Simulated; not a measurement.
# The crystal structure of PbS

PbS in the monoclinic space group C2/m; a = 5.828 Å, b = 5.828 Å, c = 22.300 Å and β = 95.3°. This is the relaxed structure, by LDA.

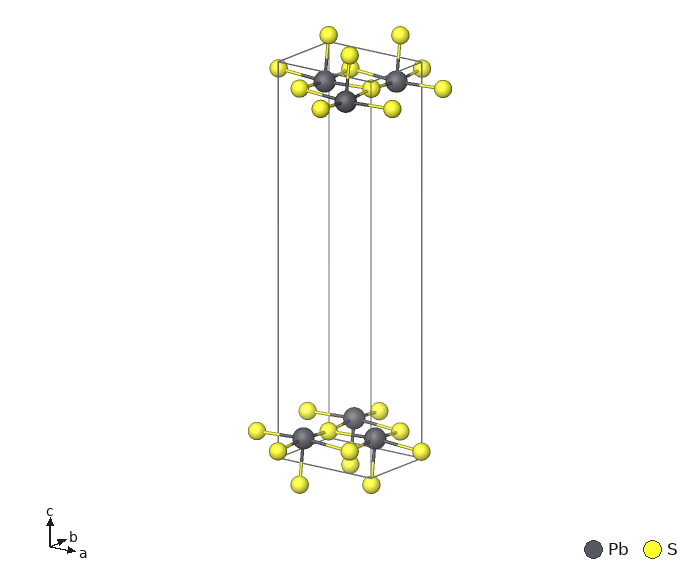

The frame is the conventional cell. Atoms beyond the cell are drawn where they complete the neighbours of those inside.

Each Pb has five S neighbours, one at 2.64 Å and four at 2.92 Å, at the corners of a distorted square pyramid. The PbS₅ square pyramids share edges and corners with one another. Each S is bound to five Pb. The bonds drawn link the atoms into layers; none run from one layer to the next.

The conventional cell holds 4 formula units in 754.2 Å³, which makes a density of 2.11 g/cm³. This is not the usual form of PbS, which has the space group Fm3̄m.

The run (cell relaxation, LDA, PbS, 4 atoms, k-mesh 6×6×2, cutoff 420 eV) took 18 s on 4 threads of Arm Neoverse V2, shared host.
